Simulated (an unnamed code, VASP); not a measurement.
# CoTe: VASP beside the unnamed code

One calculation is typed for both programs; each brings its own data sets and cutoff. How far apart do they land?

Program: the unnamed code. Level of theory: plane waves, with VASP 6.6.1 beside it; single point at PBEsol. Results are calculated unless marked as measured.

The database entry behind the starting cell differs from later determinations by our own check (0.1 to 0.3 % short, probably kX units), so it need not match the best structure at ambient conditions.

## 1. Set-up

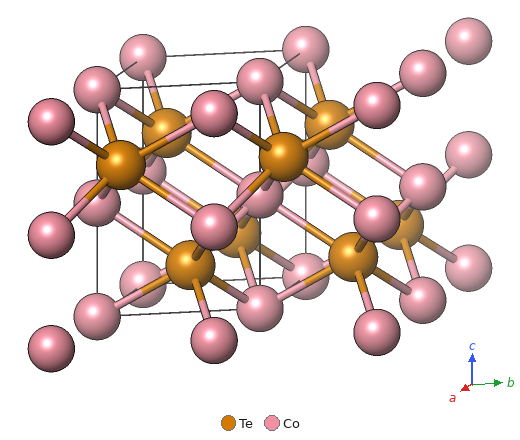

The cell as given, slightly off an axis (tellurium orange, cobalt pink). 2×2×1 cells are drawn. Bonds to atoms that aren't drawn are left out. Some periodic images of atoms are drawn too.

## 2. The unnamed code: single point, PBEsol

The unnamed code runs on its default PAW (the set named soft_2) files.

A single point gives forces, pressure and levels at one fixed geometry, so differences don't come from the geometry; what else differs is listed under the comparison.

Input file input.yaml:

```yaml
crystal:
  lattice:
    - [3.886, 0.0, 0.0]
    - [-1.943, 3.3653747191, 0.0]
    - [0.0, 0.0, 5.36]
  atoms:
    - { symbol: Te, position: [0.6666666667, 0.3333333333, 0.75] }
    - { symbol: Te, position: [0.3333333333, 0.6666666667, 0.25] }
    - { symbol: Co, position: [0.0, 0.0, 0.5], spin: 2.0 }
    - { symbol: Co, position: [0.0, 0.0, 0.0], spin: -2.0 }
hamiltonian:
  xc: pbesol
  pseudopotentials: { kind: paw }
magnetization:
  spin_polarized: true
kpoints:
  mp_grid: { grid: [6, 6, 4] }
scf:
  occupations: { method: gaussian, width: 0.05 }
  n_extra_bands: 9
output:
  forces: true
  stress: true
  eigenvalues: true
```

The run is started by

```console
$ dft run input.yaml --threads 2 --pin off --max-ram 4608MiB --backend cpu --events-out ev --progress --plain --runs-dir out
```

Numbers of over 12 decimals in the logs are rounded to 6 here.

Log:

```text
scf.n_extra_bands = 9 over 33 filled bands (N_el = 66.0): the run solves 42 bands
Engine: dft, x86_64-unknown-linux-gnu
Pseudopotentials: kind: paw
Pseudopotential: Te, paw, valence charge 16, recommended cutoff 420 eV (normal), Te.paw
Pseudopotential: Co, paw, valence charge 17, recommended cutoff 420 eV (normal), Co.paw
Functional definition: PBEsol
  exchange = pbesol_x
  correlation = pbesol_c
Crystal: 4 atoms, lattice volume = 70.097 Å³
Basis set: ecut = 420 eV, 1397 PW (Γ), exchange–correlation on 54×54×72 points (8 copies of the dense FFT grid, shifted against one another)
Bands: 42, of which v1, the nominal top of the filled ones, is band 33 counted from 1 (32 counted from 0)
Symmetry: 12 space group operations
Space group: P-3m1 (ITA 164), of the structure as read, at distance tolerance 4.1e-5 Å
Magnetic group: BNS 194.269 (UNI 1499), of the structure as read, at distance tolerance 4.1e-5 Å
k-points: 24 of 144
Non-local potential: Te, projectors of the file, l = 0: 2, l = 1: 2, l = 2: 2, l = 3: 2
Non-local potential: Co, projectors of the file, l = 0: 3, l = 1: 2, l = 2: 3, l = 3: 1
PAW form: soft (Blöchl's): semilocal exchange-correlation on the pseudo side does not see the compensation charge
PAW frozen core: Te, regenerated for the run's functional, and the local potential with it (the file was generated under x = pbe(κ = 0.804, μ = 0.219515), c = pbe(β = 0.066725))
PAW frozen core: Co, regenerated for the run's functional, and the local potential with it (the file was generated under x = pbe(κ = 0.804, μ = 0.219515), c = pbe(β = 0.066725))
PAW one-centre angular grid: Te, 590 points (default); XC on 64 Gauss nodes
PAW one-centre angular grid: Co, 590 points (default); XC on 64 Gauss nodes
Initial density: superposition of atomic densities (chi_scale 0.1, normalization cell)
Starting moments: Σ|m| = 4 μB on 2 of 4 sites
Starting magnetic order: altermagnet, g-wave, bulk spin-momentum locking; spin-degenerate planes through Γ normal to [0 0 1], [1 -1 0], [1 2 0], [2 1 0] of the run's lattice
Initial wavefunctions: pseudopotential atomic-orbital guess
Functional: x = pbesol(κ = 0.804, μ = 0.123457), c = pbesol(β = 0.046)
iter 1 solved again at ethr=2.60e-3 eV; its pass at ethr=3.10e-3 eV (dr2=1.71e0 eV) is discarded
SCF iter   1: F=—  HF=-23985.720099 eV  |F-HF|=—  |Δ(HF+E_count)|=         —  Δρ=9.08e-2 (↑9.08e-2 ↓9.08e-2)  dr2=1.72e0  dr2_m=5.01e0  M=0.000 μB ∫|m|=1.652 μB  β_m=0.30  ethr=2.60e-3  ⟨swp⟩=1.2  Hψ=9921  notcnv=0
Mixer restart at iter 1: flushing history
preconditioner: auto → Kerker (q_TF=auto, 2.701 Å⁻¹)  [metal: Δε(μ)=0.037 eV  Ē_g=8.252 eV  σ=0.050 eV  W_gap=0.40  n_scr=22 (ndim 8)  ℏωp=24.3 eV  f_vac=0.000  D(μ)=4.13/eV (n_scr^D=40)]
spin=Collinear: Kerker preconditioning applied to the charge; magnetization (m = ρ↑ − ρ↓) channel mixes plain (no charge-response kernel on spin).
SCF iter   2: F=—  HF=-23987.275187 eV  |F-HF|=—  |Δ(HF+E_count)|=    1.56e0  Δρ=7.74e-2 (↑7.74e-2 ↓7.74e-2)  dr2=1.77e0  dr2_m=3.60e0  M=0.000 μB ∫|m|=1.342 μB  β_m=0.41  ethr=2.60e-3  ⟨swp⟩=2.0  Hψ=2434  notcnv=0
SCF iter   3: F=—  HF=-23989.641333 eV  |F-HF|=—  |Δ(HF+E_count)|=    2.37e0  Δρ=2.96e-2 (↑2.96e-2 ↓2.96e-2)  dr2=4.23e-1  dr2_m=3.59e-1  M=0.000 μB ∫|m|=0.500 μB  β_m=0.53  ethr=2.60e-3  ⟨swp⟩=3.0  Hψ=3565  notcnv=0  defer=142
SCF iter   4: F=—  HF=-23989.109424 eV  |F-HF|=—  |Δ(HF+E_count)|=   5.32e-1  Δρ=7.94e-3 (↑7.94e-3 ↓7.94e-3)  dr2=9.43e-2  dr2_m=2.25e-2  M=0.000 μB ∫|m|=0.170 μB  β_m=0.59  ethr=6.41e-4  ⟨swp⟩=2.8  Hψ=3394  notcnv=0  defer=134
SCF iter   5: F=—  HF=-23989.308770 eV  |F-HF|=—  |Δ(HF+E_count)|=   1.99e-1  Δρ=8.78e-3 (↑8.78e-3 ↓8.78e-3)  dr2=9.87e-2  dr2_m=4.50e-3  M=0.000 μB ∫|m|=0.215 μB  β_m=0.79  ethr=1.43e-4  ⟨swp⟩=2.0  Hψ=2662  notcnv=0  defer=134
SCF iter   6: F=—  HF=-23989.377256 eV  |F-HF|=—  |Δ(HF+E_count)|=   6.85e-2  Δρ=1.01e-2 (↑1.01e-2 ↓1.01e-2)  dr2=1.70e-1  dr2_m=1.51e-3  M=0.000 μB ∫|m|=0.153 μB  β_m=0.90  ethr=1.43e-4  ⟨swp⟩=2.0  Hψ=2174  notcnv=0  defer=134
SCF iter   7: F=—  HF=-23989.373805 eV  |F-HF|=—  |Δ(HF+E_count)|=   3.45e-3  Δρ=2.12e-3 (↑2.11e-3 ↓2.12e-3)  dr2=5.98e-3  dr2_m=7.29e-4  M=0.000 μB ∫|m|=0.129 μB  β_m=0.81  ethr=1.43e-4  ⟨swp⟩=2.0  Hψ=2766  notcnv=0  defer=134
SCF iter   8: F=—  HF=-23989.373702 eV  |F-HF|=—  |Δ(HF+E_count)|=   1.03e-4  Δρ=1.21e-3 (↑1.21e-3 ↓1.16e-3)  dr2=2.12e-4  dr2_m=8.46e-4  M=0.000 μB ∫|m|=0.103 μB  β_m=0.90  ethr=9.06e-6  ⟨swp⟩=2.0  Hψ=4156  notcnv=0  defer=134
[...]
SCF iter  33: F=—  HF=-23989.382391 eV  |F-HF|=—  |Δ(HF+E_count)|=   6.36e-3  Δρ=6.66e-3 (↑6.65e-3 ↓6.66e-3)  dr2=6.24e-2  dr2_m=3.83e-3  M=0.303 μB ∫|m|=0.305 μB  β_m=0.51  ethr=1.00e-12  ⟨swp⟩=7.4  Hψ=10192  notcnv=0  defer=134  recentre
SCF iter  34: F=—  HF=-23989.375860 eV  |F-HF|=—  |Δ(HF+E_count)|=   6.53e-3  Δρ=4.11e-3 (↑4.11e-3 ↓2.93e-3)  dr2=8.53e-3  dr2_m=4.78e-3  M=0.295 μB ∫|m|=0.296 μB  β_m=0.06  ethr=1.00e-12  ⟨swp⟩=7.4  Hψ=10189  notcnv=0  defer=134
SCF iter  35: F=—  HF=-23989.374855 eV  |F-HF|=—  |Δ(HF+E_count)|=   1.00e-3  Δρ=2.45e-3 (↑2.45e-3 ↓2.00e-3)  dr2=1.08e-4  dr2_m=3.16e-3  M=0.319 μB ∫|m|=0.320 μB  β_m=0.15  ethr=1.00e-12  ⟨swp⟩=6.8  Hψ=9434  notcnv=0  defer=134
SCF iter  36: F=—  HF=-23989.374850 eV  |F-HF|=—  |Δ(HF+E_count)|=   4.80e-6  Δρ=6.86e-4 (↑6.86e-4 ↓3.92e-4)  dr2=4.46e-4  dr2_m=1.47e-5  M=0.377 μB ∫|m|=0.381 μB  β_m=0.73  ethr=1.00e-12  ⟨swp⟩=6.2  Hψ=8133  notcnv=0  defer=134
SCF iter  37: F=—  HF=-23989.374776 eV  |F-HF|=—  |Δ(HF+E_count)|=   7.34e-5  Δρ=6.49e-5 (↑4.02e-5 ↓6.49e-5)  dr2=4.48e-6  dr2_m=6.26e-7  M=0.381 μB ∫|m|=0.385 μB  β_m=0.72  ethr=1.00e-12  ⟨swp⟩=6.0  Hψ=7852  notcnv=0  defer=134
SCF iter  38: F=—  HF=-23989.374777 eV  |F-HF|=—  |Δ(HF+E_count)|=   8.93e-7  Δρ=3.27e-5 (↑2.53e-5 ↓3.27e-5)  dr2=1.83e-6  dr2_m=1.01e-7  M=0.381 μB ∫|m|=0.385 μB  β_m=0.86  ethr=1.00e-12  ⟨swp⟩=4.0  Hψ=5623  notcnv=0  defer=134
SCF iter  39: F=—  HF=-23989.374777 eV  |F-HF|=—  |Δ(HF+E_count)|=   1.75e-8  Δρ=1.12e-5 (↑1.12e-5 ↓6.35e-6)  dr2=1.61e-7  dr2_m=7.02e-9  M=0.380 μB ∫|m|=0.385 μB  β_m=0.93  ethr=1.00e-12  ⟨swp⟩=4.0  Hψ=5782  notcnv=0  defer=134
SCF iter  40: F=—  HF=-23989.374777 eV  |F-HF|=—  |Δ(HF+E_count)|=   2.03e-8  Δρ=9.41e-6 (↑9.41e-6 ↓7.49e-6)  dr2=1.27e-7  dr2_m=2.65e-9  M=0.380 μB ∫|m|=0.385 μB  β_m=0.97  ethr=1.00e-12  ⟨swp⟩=3.1  Hψ=4452  notcnv=0  defer=134
SCF iter  41: F=—  HF=-23989.374777 eV  |F-HF|=—  |Δ(HF+E_count)|=   4.67e-9  Δρ=2.63e-6 (↑8.03e-7 ↓2.63e-6)  dr2=5.41e-9  dr2_m=9.08e-10  M=0.380 μB ∫|m|=0.385 μB  β_m=0.98  ethr=1.00e-12  ⟨swp⟩=3.1  Hψ=4275  notcnv=0  defer=134
SCF iter  42: F=-23989.374777 eV  HF=-23989.374777 eV  |F-HF|=1.99e-8  |Δ(HF+E_count)|=  6.04e-10  Δρ=3.47e-6 (↑3.47e-6 ↓2.49e-6)  dr2=2.22e-8  dr2_m=1.70e-10  M=0.380 μB ∫|m|=0.385 μB  ethr=1.00e-12  ⟨swp⟩=7.4  Hψ=8323  notcnv=0
SCF 1 converged in 42 iterations: F = -23989.374777 eV  dr2 = 2.22e-8
  greatest PAW one-centre occupation: 1.002 electrons in one spin orbital (limit 2), on the Co atom at site 2 (counted from 0), in its partial waves of l = 1
at 8 of the mixer's solves, the last at iteration 23, it left a direction of its history that read negative out of its fit and stepped the other way along it
SCF converged after 42 iterations
Magnetization: 0.3804 μB (33.1902 up, 32.8098 down)
Absolute magnetization: 0.3843 μB (∫|ρ↑−ρ↓|, with the PAW one-centre terms)
Spin contamination: 0.0024 ħ² per cell (⟨S²⟩ above its minimum at these occupations)
Per-site moments (μB) at R_I (Å): [(0.00668794, 1.077981), (0.00668794, 1.077981), (0.181381, 1.077981), (0.181300, 1.077981)]
Free energy (F): -23989.374777 eV
Harris-Foulkes:  -23989.374777 eV  (|F-HF|=1.99e-8)
Internal energy: -23989.368548 eV  (E = F + TS)
E sigma→0 (E₀):  -23989.371663 eV
Entropy (-TS):   -0.006229 eV (-1.557 meV/atom)
Fermi energy:    15.635879 eV
--- Per-component energies (eV) ---
  E_band       = -912.761464
  E_kinetic    = 1275.997101
  E_local      = -8658.585770  (includes V_loc(G=0)·N_el)
  E_nonlocal   = 311.925845
  E_hartree    = 4266.102261
  E_xc         = -562.905072
  E_vxc        = -618.506365  (∫ρ·V_xc dr)
  E_paw        = -12146.840267  (= ΣΔE_a)
  E_vpaw       = -1755.801128  (= ΣTr[D̂ρ^β])
  E_aug_tail   = -0.000243  (compensation charges beyond the density's cutoff)
  E_ewald      = -8476.188872
  E_core_change = 1.126469  (= ΣΔE_core)
  E_smearing   = -0.006229  (= −TS)
  E_closure    = -0.000000  (closes the sum)
  Σ components = -23989.374777   (vs F -23989.374777, Δ=0.00e0)
--- Forces (eV/Å), atoms counted from 1 ---
  atom   1  Te     0.00000000     0.00000000     0.00001241
  atom   2  Te     0.00000000    -0.00000000    -0.00001241
  atom   3  Co     0.00000000    -0.00000000     0.00000000
  atom   4  Co    -0.00000000    -0.00000000     0.00000000
  max |Σ_I F_I| component: 5.78e-19 eV/Å
--- Stress (GPa, compression-positive) ---
       -4.954919       0.000000      -0.000000
       -0.000000      -4.954919       0.000000
       -0.000000      -0.000000      -6.591304
  P = ⅓ Tr σ = -5.5004 GPa (-55.004 kbar)
--- Band table (eV; the first three rows and the last of 48) ---
  k-point 0 ↑: bands = [... 29 lower, 14.7532, 14.8235, 14.8235, 15.9746, 16.9064, 17.7122, 17.7122, 17.9830, ... 5 higher]
  k-point 1 ↑: bands = [... 29 lower, 14.4545, 15.4335, 15.5597, 15.8414, 15.8414, 17.5454, 17.5454, 18.6719, ... 5 higher]
  k-point 2 ↑: bands = [... 29 lower, 14.0459, 14.6985, 14.6985, 16.9275, 16.9275, 16.9275, 16.9275, 20.1294, ... 5 higher]
  k-point 23 ↓: bands = [... 29 lower, 14.2996, 14.8543, 14.8543, 14.9813, 14.9813, 18.2235, 18.2235, 21.2220, ... 5 higher]
```

Wall time 13 s (2 threads of Intel Xeon Platinum 8488C (Sapphire Rapids), shared host); peak memory 0.53 GiB; 26 s of CPU time.

The run ends at a pressure of -5.50 GPa.

## 3. VASP: single point, PBEsol

The same cell, functional, mesh and smearing now go to VASP, with its own data sets and cutoff.

Lines of VASP's logs that name or quote its potential files are left out.

Input file INCAR:

```
SYSTEM = CoTe
PREC = Accurate
ENCUT = 400
EDIFF = 1E-05
NELM = 100
ISMEAR = 0
SIGMA = 0.05
LREAL = .FALSE.
ALGO = Normal
GGA = PS
NBANDS = 23
ISPIN = 2
MAGMOM = 0 0 2 -2
LMAXMIX = 4
LORBIT = 11
LWAVE = .FALSE.
LCHARG = .FALSE.
KPAR = 4
```

Input file POSCAR:

```
CoTe
1.0
    3.8860000000      0.0000000000      0.0000000000
   -1.9430000000      3.3653747191      0.0000000000
    0.0000000000      0.0000000000      5.3600000000
Te Co
2 2
Direct
    0.6666666667      0.3333333333      0.7500000000
    0.3333333333      0.6666666667      0.2500000000
    0.0000000000      0.0000000000      0.5000000000
    0.0000000000      0.0000000000      0.0000000000
```

Input file KPOINTS:

```
Automatic mesh
0
Gamma
6 6 4
0 0 0
```

PAW data sets: Te and Co (PBE family, release 64).

The run is started by

```console
$ mpirun -np 4 vasp_std
```

Log:

```text
[banner, memory and clock lines left out]
running    4 mpi-ranks, on    1 nodes
 distrk:  each k-point on    1 cores,    4 groups
 distr:  one band on    1 cores,    1 groups

 POSCAR found type information on POSCAR TeCo
 POSCAR found :  2 types and       4 ions
|                                                                             |
|               ----> ADVICE to this user running VASP <----                  |
|                                                                             |
|     You enforced a specific xc type in the INCAR file but a different       |
|     [... a line on the potential file left out ...]
|     I HOPE YOU KNOW WHAT YOU ARE DOING!                                     |
|                                                                             |

 LDA part: xc-table for (Slater+PW92), standard interpolation
 POSCAR, INCAR and KPOINTS ok, starting setup
 FFT: planning ... GRIDC
 FFT: planning ... GRID_SOFT
 FFT: planning ... GRID
 WAVECAR not read
 entering main loop
       N       E                     dE             d eps       ncg     rms          rms(c)
DAV:   1     0.162712772107E+03    0.16271E+03   -0.10343E+04  1940   0.106E+03
DAV:   2    -0.137308316659E+02   -0.17644E+03   -0.16684E+03  1974   0.260E+02
DAV:   3    -0.235424930636E+02   -0.98117E+01   -0.94513E+01  2488   0.728E+01
DAV:   4    -0.238278168007E+02   -0.28532E+00   -0.28505E+00  2405   0.121E+01
DAV:   5    -0.238365386477E+02   -0.87218E-02   -0.87206E-02  2677   0.209E+00    0.162E+01
DAV:   6    -0.266124759409E+02   -0.27759E+01   -0.22433E+01  2117   0.736E+01    0.181E+01
DAV:   7    -0.229039729214E+02    0.37085E+01   -0.12753E+01  2268   0.620E+01    0.534E+00
DAV:   8    -0.229606983212E+02   -0.56725E-01   -0.11548E+00  2624   0.818E+00    0.245E+00
DAV:   9    -0.229506978293E+02    0.10000E-01   -0.13909E-01  2574   0.472E+00    0.121E+00
DAV:  10    -0.229514714864E+02   -0.77366E-03   -0.77037E-03  2233   0.725E-01    0.914E-01
DAV:  11    -0.229523921282E+02   -0.92064E-03   -0.14535E-02  2893   0.157E+00    0.251E-01
DAV:  12    -0.229526186127E+02   -0.22648E-03   -0.22182E-03  2967   0.571E-01    0.110E-01
DAV:  13    -0.229527272599E+02   -0.10865E-03   -0.48404E-04  3019   0.269E-01    0.106E-01
DAV:  14    -0.229528136458E+02   -0.86386E-04   -0.34920E-04  2667   0.255E-01    0.693E-02
DAV:  15    -0.229528861643E+02   -0.72518E-04   -0.34766E-04  2854   0.254E-01    0.468E-02
DAV:  16    -0.229529412407E+02   -0.55076E-04   -0.48853E-04  2921   0.298E-01    0.285E-02
DAV:  17    -0.229529657947E+02   -0.24554E-04   -0.68773E-04  2918   0.355E-01    0.109E-02
DAV:  18    -0.229529724374E+02   -0.66427E-05   -0.45647E-05  1546   0.728E-02
   1 F= -.22952972E+02 E0= -.22949418E+02  d E =-.710890E-02  mag=    -0.0000
```

Hardware: 4 MPI ranks of Intel Xeon Platinum 8488C (Sapphire Rapids), shared host.

[end of part 1 of 2]

[Lines on the potential files, build, host, timing and source positions are cut from VASP's logs without a mark.]

[Logs are printed without paths, hosts, clocks, repeated set-up lines and the standing remarks that a program may print on its own settings, such as how far it seeks lower states.]

[Hosts, paths, dates, database ids (printed as entryN), source tags and the programs' standing remarks are cut or masked in the printed files.]
